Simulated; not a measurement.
# CsCl: electron bands

CsCl (space group Pm3̄m, No. 221), with a = 4.065 Å. The bands below were taken from a PBEsol calculation by the program (a plane-wave cutoff of 420 eV and 6 × 6 × 6 k-points). Dots are the computed points. Zero is the top of the valence band.

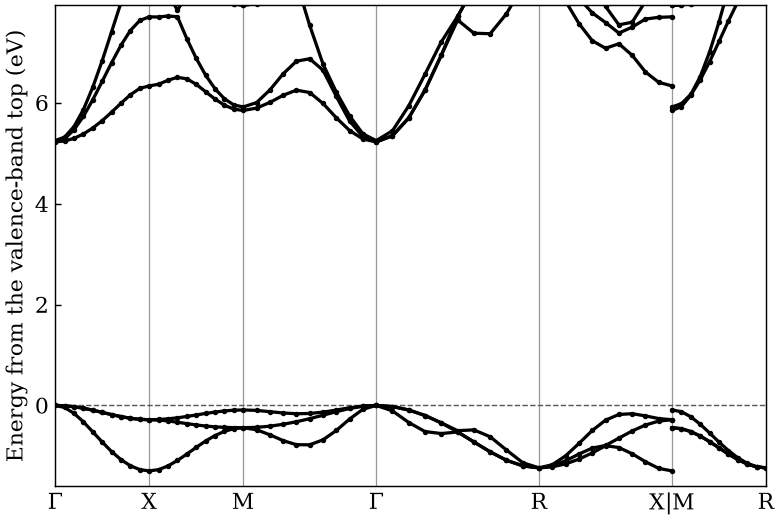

**Where on the path does the valence band peak?** At Γ.

**Where does the lowest empty state lie?** At Γ.

**Is the gap on this path direct, and how large is it?** Direct, 5.22 eV.

PBEsol as a rule gives too small a gap, so the measured one is probably larger. Spin–orbit coupling isn't included.

Run time: 4.3 s on 4 threads of Intel Xeon Platinum 8375C at 2.90GHz (Ice Lake), shared host (SCF, optical response and bands, PBEsol, CsCl, 2 atoms, k-mesh 6×6×6, cutoff 420 eV, dense mesh 8×8×8).
